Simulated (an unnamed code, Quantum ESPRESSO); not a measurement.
# Bands by layer and vacuum level of monolayer LaI2, part 3 of 4

Wanted: the bands by layer, the work function or ionisation potential, and valence spectra of monolayer LaI2. Spin–orbit coupling is left out of the bands unless a step names it.

The unnamed code and Quantum ESPRESSO 7.5; DFT, LDA+U, plane-wave PAW, default files, scalar-relativistic (the session's first sound run).

So far, work function, upper face (eV): step 3 (relaxing the atoms) 4.01.

### 4. Layer-resolved bands, DOS and potential

The main run: bands along the zone's path, the projected DOS and the planar potential.

Input file input.yaml:

```yaml
crystal:
  lattice:
    - [3.8267516693, 0.0, 0.0]
    - [0.0, 3.8267516693, 0.0]
    - [0.0, 0.0, 18.7719]
  atoms:
    - { symbol: I, position: [0.0, 0.0, 0.5996962727], spin: 0.3 }
    - { symbol: La, position: [0.5, 0.5, 0.5] }
    - { symbol: I, position: [0.0, 0.0, 0.4003037273], spin: 0.3 }
magnetization:
  spin_polarized: true
kpoints:
  mp_grid: { grid: [8, 8, 1] }
scf:
  occupations: { method: fermi_dirac, width: 0.02 }
  n_extra_bands: 8
hamiltonian:
  xc: lda
  pseudopotentials: { kind: paw }
  hubbard: [{ species: La, l: f, u_eff: 6 }]
output:
  forces: true
  write_potential: true
  volumetric_format: []
  efg: { contact_densities: true }
  dos:
    projected: true
    de: 0.05
    e_range: [-30, 12]
    method: { smearing: { sigma: 0.12, scheme: gaussian } }
  eigenstates:
    kpoints:
      - [0.5, 0.5, 0.0]
      - [0.475, 0.475, 0.0]
      - [0.45, 0.45, 0.0]
      - [0.425, 0.425, 0.0]
      - [0.4, 0.4, 0.0]
      - [0.375, 0.375, 0.0]
      # [... 40 more points ...]
      - [0.5, 0.42857143, 0.0]
      - [0.5, 0.46428571, 0.0]
    e_range: [-8.0, 6.0]
    unfold:
      supercell_matrix: [[1, 0, 0], [0, 1, 0], [0, 0, 1]]
      layers:
        axis: 3
        edges: [0.187219, 0.425228, 0.468037, 0.531963, 0.574772, 0.81278]
```

On the command line:

```console
$ dft run input.yaml --threads 4 --pin off --max-ram 12288MiB --backend cpu --events-out ev --progress --plain --runs-dir out
```

Numbers of over 12 decimals in the logs are rounded to 6 here.

The program printed:

```text
[...]
Crystal: 3 atoms, lattice volume = 274.896 Å³
Basis set: ecut = 420 eV, 5327 PW (Γ)
Bands: 31, of which v1, the nominal top of the filled ones, is band 23 counted from 1 (22 counted from 0)
Symmetry: 16 space group operations
[...]
k-points: 15 of 64
[...]
Starting moments: Σ|m| = 0.6 μB on 2 of 3 sites
[...]
SCF iter   1: F=—  HF=-20792.247678 eV  |F-HF|=—  |Δ(HF+E_count)|=         —  Δρ=6.84e-3 (↑6.84e-3 ↓6.58e-3)  dr2=1.97e0  dr2_m=1.53e-2  M=0.102 μB ∫|m|=0.109 μB  β_m=0.30  ethr=3.10e-3  ⟨swp⟩=8.3  Hψ=5022  notcnv=0
[...]
SCF iter  15: F=-20791.763874 eV  HF=-20791.763874 eV  |F-HF|=1.09e-11  |Δ(HF+E_count)|=  5.64e-10  Δρ=5.80e-8 (↑5.33e-8 ↓5.80e-8)  dr2=1.82e-12  dr2_m=7.26e-12  M=0.000 μB ∫|m|=0.000 μB  ethr=1.00e-12  ⟨swp⟩=5.6  Hψ=4729  notcnv=0
SCF 1 converged in 15 iterations: F = -20791.763874 eV  dr2 = 1.82e-12
[...]
NSCF: frozen V_eff on 48 k-points
SCF converged after 15 iterations
Magnetization: 0.0000 μB (22.5000 up, 22.5000 down)
Absolute magnetization: 0.0000 μB (∫|ρ↑−ρ↓|, with the PAW one-centre terms)
[...]
Per-site moments (μB) at R_I (Å): [(-3.4436294097699286e-7, 1.357149), (2.339708816960529e-6, 1.357149), (-3.4436294105882323e-7, 1.357149)]
Free energy (F): -20791.763874 eV
[...]
Internal energy: -20791.761324 eV  (E = F + TS)
E sigma→0 (E₀):  -20791.762599 eV
Entropy (-TS):   -0.002549 eV (-0.850 meV/atom)
Fermi energy:    1.243829 eV
[...]
--- Forces (eV/Å), atoms counted from 1 ---
  atom   1  I      0.00000000    -0.00000000     0.07028736
  atom   2  La     0.00000000     0.00000000     0.00000000
  atom   3  I      0.00000000     0.00000000    -0.07028736
  max |Σ_I F_I| component: 1.18e-29 eV/Å
[...]
atom   1  I  V_zz =    -3.973876   η = 0.0000   by run symmetry: allowed
            electrostatic potential = -8880.486116 V   contact ρ = 1597652.820484 e/Å³   contact ρ_s (e/Å³): all electrons -0.000019, valence -0.000021
  atom   2  La V_zz =    +6.029148   η = 0.0000   by run symmetry: allowed
[...]
atom   3  I  V_zz =    -3.973876   η = 0.0000   by run symmetry: allowed
[...]
--- Band table (eV; the first three rows and the last of 30) ---
  k-point 0 ↑: bands = [... 19 lower, -1.7112, -1.2264, -1.2264, -0.1174, 1.9428, 3.6838, 4.3357, 4.3755, ... 4 higher]
  k-point 1 ↑: bands = [... 19 lower, -1.7209, -1.6135, -1.2998, 0.3358, 2.1339, 3.9966, 4.1350, 4.1675, ... 4 higher]
  k-point 2 ↑: bands = [... 19 lower, -1.8188, -1.4867, -1.3504, 0.8801, 2.7042, 3.3866, 3.9838, 4.0792, ... 4 higher]
  k-point 14 ↓: bands = [... 19 lower, -3.2600, -3.2600, -1.2383, 1.8440, 4.0619, 4.0619, 4.6089, 4.7508, ... 4 higher]
Occupation matrices written to <dir>
```

Elapsed: 18 s, on 4 threads of Arm Neoverse V2, shared host; peak memory 0.92 GiB.

This step gave:

```
free energy                                    : -20791.7639 eV
energy at zero smearing                        : -20791.7626 eV
smearing term TS                               : 0.002549 eV
Fermi energy                                   : 1.244 eV
share of occupied states in no projected shell : 0.0039 of the occupied states in the window
DOS at the Fermi level                         : 1.784 states/eV/cell
work function, upper face                      : 4.130 eV
work function, lower face                      : 4.130 eV
```

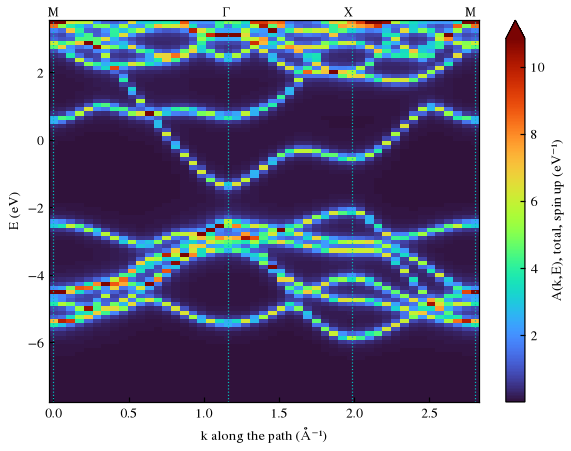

A(k,E), total, spin up over k along the path and E. Zero: Fermi level.

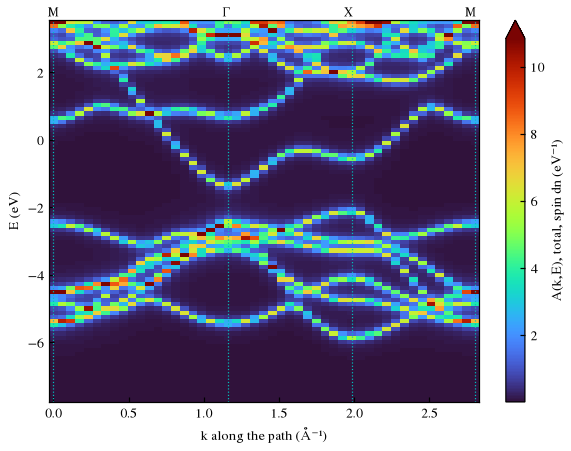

A(k,E), total, spin dn over k along the path and E. Zero: Fermi level.

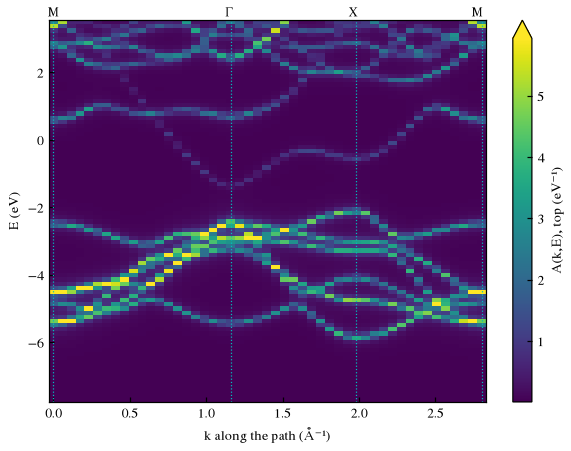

A(k,E), top over k along the path and E. Zero: Fermi level.

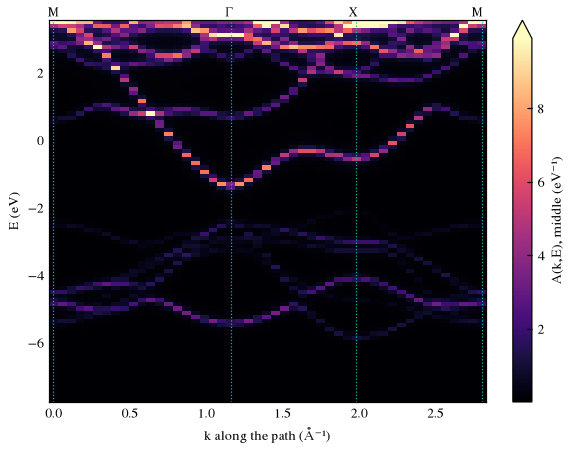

A(k,E), middle over k along the path and E. Zero: Fermi level.

Peaks of A(k,E) at the labelled points: for each region the eleven nearest the zero at most, each over 6 % of that point's highest, and the highest may be left out; weight and spread sum the levels within three half widths or 0.3 eV, so near peaks share levels. Peaks of the spectral function, the first 40 of 72 rows:

| point | weight on | E (eV) | A (1/eV) | weight near the peak | rms spread of levels (eV) |
| --- | --- | --- | --- | --- | --- |
| M | total | -5.4 | 24.81 | 4 | 0 |
| M | total | -4.82 | 13.36 | 2 | 0 |
| M | total | -4.5 | 25.7 | 4 | 0 |
| M | total | -2.48 | 12.75 | 2 | 0 |
| M | total | 0.6 | 12.78 | 2 | 0 |
| M | total | 2.82 | 25.8 | 4 | 0 |
| M | total | 3.36 | 16.44 | 8 | 0.069 |
| M | total | 3.52 | 38.34 | 8 | 0.069 |
| M | top | -5.4 | 8.044 | 1.298 | 0 |
| M | top | -4.82 | 3.237 | 0.47 | 0 |
| M | top | -4.5 | 9.477 | 1.482 | 0 |
| M | top | -2.48 | 3.842 | 0.603 | 0 |
| M | top | 0.6 | 3.76 | 0.589 | 0 |
| M | top | 2.82 | 5.334 | 0.83 | 0 |
| M | top | 3.36 | 5.219 | 1.158 | 0.068 |
| M | top | 3.5 | 2.913 | 1.158 | 0.068 |
| M | middle | -4.82 | 3.576 | 0.562 | 0 |
| M | middle | -4.5 | 1.647 | 0.246 | 0 |
| M | middle | 2.82 | 5.545 | 0.84 | 0 |
| M | middle | 3.52 | 26.53 | 4.52 | 0.04 |
| Γ | total | -5.42 | 12.59 | 2 | 0 |
| Γ | total | -3.2 | 13.74 | 6 | 0.118 |
| Γ | total | -2.96 | 26.01 | 6 | 0.118 |
| Γ | total | -2.48 | 24.9 | 4 | 0 |
| Γ | total | -1.36 | 12.83 | 2 | 0 |
| Γ | total | 0.7 | 12.79 | 2 | 0 |
| Γ | total | 2.44 | 12.98 | 2 | 0 |
| Γ | total | 3.12 | 22.35 | 4 | 0.02 |
| Γ | top | -5.42 | 2.903 | 0.461 | 0 |
| Γ | top | -3.2 | 4.226 | 1.954 | 0.116 |
| Γ | top | -2.96 | 8.723 | 1.954 | 0.116 |
| Γ | top | -2.48 | 9.08 | 1.462 | 0 |
| Γ | top | -1.36 | 0.559 | 0.083 | 0 |
| Γ | top | 0.7 | 2.979 | 0.466 | 0 |
| Γ | top | 2.44 | 4.307 | 0.673 | 0 |
| Γ | top | 3.1 | 1.422 | 0.226 | 0.016 |
| Γ | top | 3.54 | 5.015 | 0.823 | 0.025 |
| Γ | middle | -5.42 | 3.38 | 0.537 | 0 |
| Γ | middle | -1.36 | 7.718 | 1.211 | 0 |
| Γ | middle | 0.7 | 2.945 | 0.459 | 0 |

The DOS has structure finer than the step of the table below, so its rows give means over 1 eV, whole bins alone (the curve runs from -19.7 to 3.27 eV). Peaks (eV: height): total -17.4: 9.09, -13.6: 10.9, -3.1: 6.76, 2.8: 7.50; I 5p -4.8: 4.45, -4.4: 4.14, -3.1: 5.88, 2.8: 1.11; La 5d 0.0: 1.69, 0.8: 2.16, 2.2: 3.45, 2.8: 4.39; La 6s -5.3: 0.240, -4.4: 0.172, 2.6: 0.287, 2.9: 0.429; La 6p -13.6: 0.546, -4.7: 0.0897.

DOS against E, zero at the Fermi level; means over each step; 7 of 8 lines; values in states/eV/cell:

| E (eV) | total | I 5p | La 5d | La 6s | La 6p | I 5s | La 4f |
| --- | --- | --- | --- | --- | --- | --- | --- |
| -19 | 0 | 0 | 0 | 0 | 0 | 0 | 0 |
| -18 | 2.26 | 0.0564 | 0.0194 | 0.0195 | 0 | 0.105 | 3.3e-4 |
| -17 | 3.74 | 0.0526 | 0.0253 | 0.0206 | 0 | 0.0378 | 8.2e-4 |
| -16 | 0 | 0 | 0 | 0 | 0 | 0 | 0 |
| -15 | 0.00707 | 1.0e-5 | 0 | 0.00165 | 4.8e-5 | 0.00536 | 0 |
| -14 | 3.32 | 0.00957 | 0.165 | 0.115 | 0.164 | 2.86 | 0.00331 |
| -13 | 0.673 | 0.00140 | 0.0244 | 0.00302 | 0.0247 | 0.617 | 0.00190 |
| -12 | 0 | 0 | 0 | 0 | 0 | 0 | 0 |
| -11 | 0 | 0 | 0 | 0 | 0 | 0 | 0 |
| -10 | 0 | 0 | 0 | 0 | 0 | 0 | 0 |
| -9 | 0 | 0 | 0 | 0 | 0 | 0 | 0 |
| -8 | 0 | 0 | 0 | 0 | 0 | 0 | 0 |
| -7 | 0 | 0 | 0 | 0 | 0 | 0 | 0 |
| -6 | 0.281 | 0.200 | 0.0347 | 0.0423 | 0.00117 | 0.00146 | 1.3e-4 |
| -5 | 3.92 | 3.06 | 0.581 | 0.153 | 0.0472 | 0.0446 | 0.0134 |
| -4 | 2.90 | 2.45 | 0.286 | 0.0543 | 0.0483 | 0.0328 | 0.0144 |
| -3 | 4.55 | 4.02 | 0.397 | 0.0207 | 0.0288 | 0.0213 | 0.0382 |
| -2 | 0.345 | 0.321 | 0.0148 | 0 | 9.3e-4 | 4.2e-5 | 0.00748 |
| -1 | 0.257 | 0.0181 | 0.228 | 0.00243 | 3.0e-4 | 4.3e-4 | 0.00177 |
| 0 | 0.985 | 0.0706 | 0.863 | 0.00876 | 0.00361 | 8.7e-4 | 0.00897 |
| 1 | 1.49 | 0.0982 | 1.22 | 0.0390 | 0.00566 | 0.00359 | 0.0408 |
| 2 | 2.73 | 0.285 | 1.87 | 0.0358 | 0.00224 | 0.0726 | 0.119 |

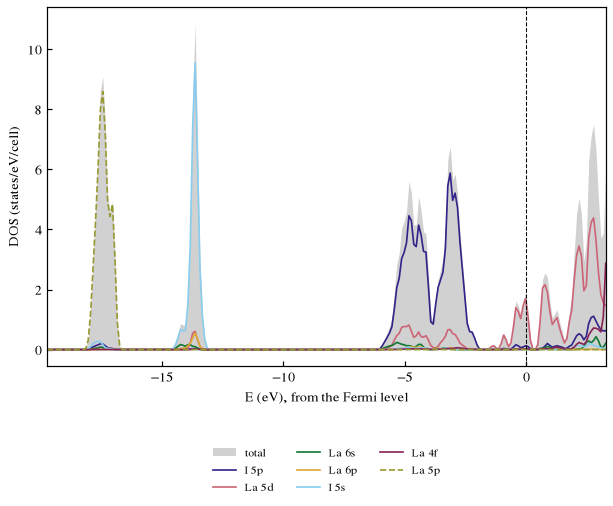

DOS, plotted against E.

Simulated valence spectra by photon energy, shown to 13 eV, since a deeper line would dwarf them at some energies; the 100 % can be that line's tail at the edge; this run's widths, added to any smearing of the DOS itself: Gaussian 0.1 eV, Lorentzian 0.1 eV plus 0.03 an eV of depth. The intensity by binding energy, zero at the Fermi level; values in % of the maximum within 13 eV:

| binding energy (eV) | 21.2 eV | 40.8 eV | 60 eV | 1486.7 eV | 5950 eV |
| --- | --- | --- | --- | --- | --- |
| 0 | 20.7 | 15.7 | 12.6 | 13.7 | 6.61 |
| 2 | 7.51 | 7.80 | 8.34 | 7.80 | 7.83 |
| 4 | 47.6 | 47.4 | 47.1 | 47.8 | 47.7 |
| 6 | 6.32 | 6.29 | 6.17 | 6.55 | 6.59 |
| 8 | 0.599 | 0.783 | 0.895 | 1.08 | 1.24 |
| 10 | 0.241 | 0.595 | 0.898 | 1.20 | 1.57 |
| 12 | - | 1.20 | 2.78 | 3.63 | 5.19 |

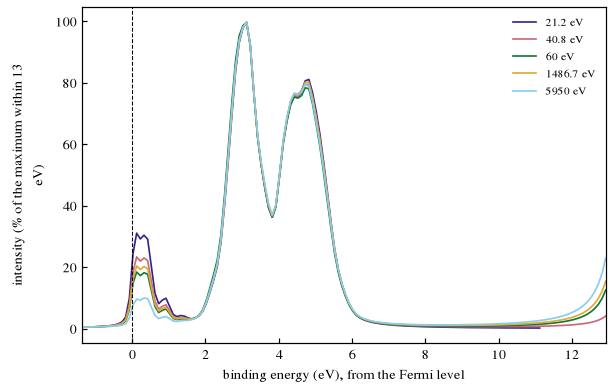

Intensity, plotted against binding energy.

Maxima picked by a test of local sharpness, so broad peaks and shoulders can be missing; peaks within 0.45 eV of a curve's cut are left out. Valence peaks, by row:

| photon energy (eV) | binding energy (eV) | height (% of the maximum within 13 eV) | main shell | its share (%) |
| --- | --- | --- | --- | --- |
| 21.2 | 4.8 | 81.62 | I 5p | 81.24 |
| 21.2 | 4.45 | 76.49 | I 5p | 84.4 |
| 21.2 | 3.1 | 100 | I 5p | 87.07 |
| 21.2 | 1.35 | 4.304 | La 5d | 64.61 |
| 21.2 | 0.9 | 10.18 | La 5d | 85.65 |
| 21.2 | 0.35 | 30.92 | La 5d | 91.31 |
| 21.2 | 0.1 | 31.25 | La 5d | 93.63 |
| 40.8 | 17.4 | 86.99 | La 5p | 96.77 |
| 40.8 | 13.65 | 22.24 | I 5s | 76.8 |
| 40.8 | 4.8 | 80.07 | I 5p | 84.84 |
| 40.8 | 4.45 | 75.91 | I 5p | 87.13 |
| 40.8 | 3.1 | 100 | I 5p | 89.21 |
| 40.8 | 0.9 | 7.949 | La 5d | 78.71 |
| 40.8 | 0.35 | 23.43 | La 5d | 86.47 |
| 40.8 | 0.1 | 23.49 | La 5d | 89.34 |
| 60 | 17.4 | 76.28 | La 5p | 94.08 |
| 60 | 13.65 | 74.88 | I 5s | 93.83 |
| 60 | 4.75 | 78.86 | I 5p | 85.16 |
| 60 | 4.45 | 75.49 | I 5p | 86.01 |
| 60 | 3.1 | 100 | I 5p | 87.58 |
| 60 | 0.9 | 6.541 | La 5d | 67.68 |
| 60 | 0.35 | 18.57 | La 5d | 77.16 |
| 60 | 0.1 | 18.59 | La 5d | 79.89 |
| 1487 | 17.4 | 157.2 | La 5p | 96.76 |
| 1487 | 13.65 | 90.33 | I 5s | 93.72 |
| 1487 | 4.8 | 80.74 | I 5p | 85.25 |
| 1487 | 4.45 | 76.72 | I 5p | 87.35 |
| 1487 | 3.1 | 100 | I 5p | 90.38 |
| 1487 | 0.9 | 7.139 | La 5d | 75.33 |
| 1487 | 0.35 | 20.57 | La 5d | 84.63 |
| 1487 | 0.1 | 20.5 | La 5d | 88.02 |
| 5950 | 17.4 | 188.8 | La 5p | 96.55 |
| 5950 | 13.65 | 136.1 | I 5s | 96.87 |
| 5950 | 4.75 | 79.88 | I 5p | 91.46 |
| 5950 | 4.45 | 76.63 | I 5p | 92.17 |
| 5950 | 3.1 | 100 | I 5p | 95.28 |
| 5950 | 0.35 | 10.18 | La 5d | 68.38 |
| 5950 | 0.1 | 9.654 | La 5d | 74.7 |

From the Fermi level. Table of planar mean, electrostatic potential by z:

| z (Å) | planar mean, electrostatic potential (eV) |
| --- | --- |
| 0 | 4.13 |
| 1 | 4.13 |
| 2 | 4.13 |
| 3 | 4.13 |
| 4 | 4.13 |
| 5 | 4.10 |
| 6 | 3.50 |
| 7 | -2.53 |
| 8 | -4.59 |
| 9 | -9.53 |
| 10 | -7.67 |
| 11 | -3.69 |
| 12 | -1.21 |
| 13 | 3.81 |
| 14 | 4.11 |
| 15 | 4.13 |
| 16 | 4.13 |
| 17 | 4.13 |
| 18 | 4.13 |

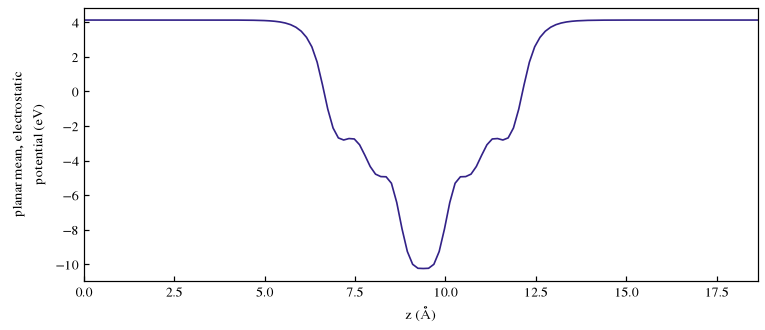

Planar mean, electrostatic potential against z.

The spectra weight each projected shell by its atomic cross section (Dirac–Hartree–Slater) and angular factor, for unpolarised light with the analyser at 60° from the beam. Broadening, on top of any smearing of the DOS itself: a Gaussian of 0.1 eV and a Lorentzian of 0.1 eV plus 0.03 times the binding energy (full widths), Fermi edge at 20 K. Each atom is damped by exp[−depth/(λ cos θ)], θ = 75° from the normal, λ from the universal curve. Curves are cut 10 eV under the photon energy, above any shell that the free atom's threshold puts out of reach, or at the lower edge of the window: 11.2 eV at 21.2 eV, 19.8 eV at 40.8 eV, 19.8 eV at 60 eV, 19.8 eV at 1486.7 eV and 19.8 eV at 5950 eV. Dipole terms alone, which is rough above 3 keV; no background, satellites or final-state effects.

How the area divides among the shells (%):

| shell | 21.2 eV | 40.8 eV | 60 eV | 1486.7 eV | 5950 eV |
| --- | --- | --- | --- | --- | --- |
| I 5s | 0.0 | 4.9 | 18.6 | 17.0 | 23.1 |
| I 5p | 77.4 | 51.6 | 46.4 | 36.4 | 33.4 |
| La 5p | 0.0 | 30.9 | 24.1 | 38.9 | 40.6 |
| La 5d | 22.5 | 11.5 | 7.4 | 6.9 | 2.4 |
| La 4f | 0.1 | 0.9 | 3.2 | 0.3 | 0.0 |

Cross sections used, in Mb an electron:

| shell | 21.2 eV | 40.8 eV | 60 eV | 1486.7 eV | 5950 eV |
| --- | --- | --- | --- | --- | --- |
| I 5s | - | 0.050 | 0.063 | 9.6e-4 | 7.1e-5 |
| I 5p | 1.9 | 0.19 | 0.062 | 7.5e-4 | 3.8e-5 |
| La 5p | - | 0.55 | 0.15 | 0.0016 | 8.5e-5 |
| La 5d | 3.4 | 0.48 | 0.10 | 6.5e-4 | 1.2e-5 |
| La 4f | 0.28 | 1.1 | 1.3 | 8.8e-4 | 3.1e-6 |

Regions along c: top from 10.8 to 15.3 Å, middle from 8.8 to 10.0 Å.

States with weight above 0.08 nearest the zero at M of the zone, within the window kept, -5.8 to 3.6 eV (levels that the program groups as degenerate share a row):

| E (eV) | weight, total | weight, top | weight, middle | spin |
| --- | --- | --- | --- | --- |
| -2.48 | 1.00 | 0.30 | 0.06 | down |
| -2.48 | 1.00 | 0.30 | 0.06 | up |
| 0.60 | 1.00 | 0.29 | 0.10 | down |
| 0.60 | 1.00 | 0.29 | 0.10 | up |
| 2.82 | 2.00 | 0.41 | 0.42 | down |
| 2.82 | 2.00 | 0.41 | 0.42 | up |
| 3.37 | 1.00 | 0.39 | 0.14 | down |
| 3.37 | 1.00 | 0.39 | 0.14 | up |
| 3.51 | 1.00 | 0.17 | 0.49 | down |
| 3.51 | 1.00 | 0.17 | 0.49 | up |

States with weight above 0.08 nearest the zero at Γ of the zone, within the window kept, -5.8 to 3.6 eV (levels that the program groups as degenerate share a row):

| E (eV) | weight, total | weight, top | weight, middle | spin |
| --- | --- | --- | --- | --- |
| -2.96 | 2.00 | 0.67 | 0.09 | down |
| -2.96 | 2.00 | 0.67 | 0.09 | up |
| -2.47 | 2.00 | 0.73 | 0.11 | down |
| -2.47 | 2.00 | 0.73 | 0.11 | up |
| -1.36 | 1.00 | 0.04 | 0.61 | down |
| -1.36 | 1.00 | 0.04 | 0.61 | up |
| 0.70 | 1.00 | 0.23 | 0.23 | down |
| 0.70 | 1.00 | 0.23 | 0.23 | up |
| 2.44 | 1.00 | 0.34 | 0.16 | down |
| 2.44 | 1.00 | 0.34 | 0.16 | up |

States with weight above 0.08 nearest the zero at X of the zone, within the window kept, -5.8 to 3.6 eV (levels that the program groups as degenerate share a row):

| E (eV) | weight, total | weight, top | weight, middle | spin |
| --- | --- | --- | --- | --- |
| -2.12 | 1.00 | 0.37 | 0.03 | down |
| -2.12 | 1.00 | 0.37 | 0.03 | up |
| -0.54 | 1.00 | 0.11 | 0.53 | down |
| -0.54 | 1.00 | 0.11 | 0.53 | up |
| 1.90 | 1.00 | 0.10 | 0.24 | down |
| 1.90 | 1.00 | 0.10 | 0.24 | up |
| 2.04 | 1.00 | 0.16 | 0.18 | down |
| 2.04 | 1.00 | 0.16 | 0.18 | up |
| 2.86 | 1.00 | 0.16 | 0.55 | down |
| 2.86 | 1.00 | 0.16 | 0.55 | up |

The largest force component on a free atom is 0.070 eV/Å. The relaxation held a dispersion term that this run leaves out, so the two needn't agree; the term doesn't enter the levels. The work function differs by 0.12 eV from that of the relaxation's coarser mesh, a measure of the mesh error. The starting moments died away, so the state found is non-magnetic. At the Fermi level the DOS is 1.78 states/eV a cell, and on the broadened curves La 5d holds 88 % of the total there.

[end of part 3 of 4]

[Logs are printed without paths, hosts, clocks, repeated set-up lines and the standing remarks that a program may print on its own settings, such as how far it seeks lower states.]

[Hosts, paths, dates, database ids (printed as entryN), source tags and the programs' standing remarks are cut or masked in the printed files.]

[Maps of the electrostatic potential energy from the unnamed code leave out the sawtooth potential of an applied field or a dipole correction, so their vacuum need not be flat; work functions include it.]
